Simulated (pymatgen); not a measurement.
# Powder pattern of CrB₂

CrB₂ is hexagonal, space group P6/mmm (No. 191). What is shown is a simulation from the crystal structure: Mo Kα₁ radiation (0.7093 Å), from 2° to 40°, kinematic theory, the atoms at rest. Lines under 1 % of the strongest are left out.

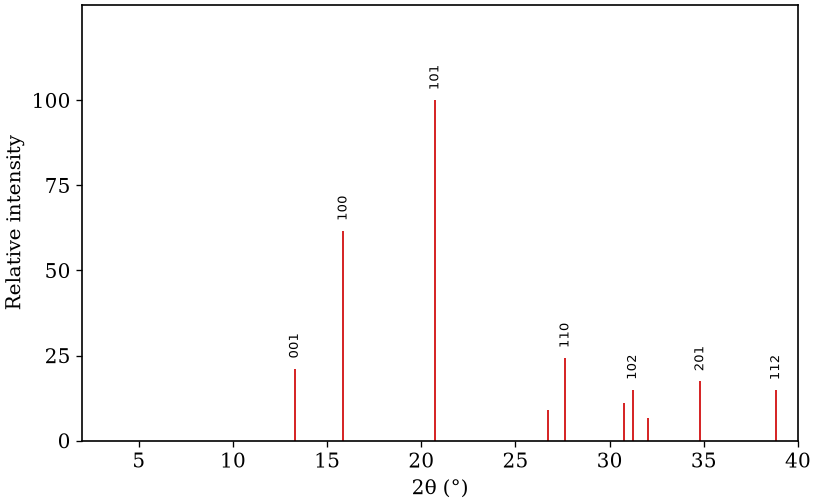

## Questions

1. What d belongs to the highest line, at 2θ = 20.73°?
2. Where would the line at 15.85° stand with Cr Kα radiation (2.291 Å)?
3. (100) stands at 15.85° and (001) at 13.27°. What are a and c of this hexagonal cell?

## Answers

1. d = λ / (2 sin θ) = 0.7093 / (2 × sin 10.365°) = 1.971 Å; the planes are (101).
2. The spacing stays at 2.572 Å, so sin θ = 2.291 / (2 × 2.572) = 0.4454 and 2θ = 52.9°.
3. (100) gives a = d√(4(h² + hk + k²)/3) = 2.572 × 1.155 = 2.97 Å; (001) gives c = d = 3.070 Å.

Run time: 2.9 s on 1 thread of Arm Neoverse N1, shared host (pymatgen, X-ray powder pattern, CrB2).
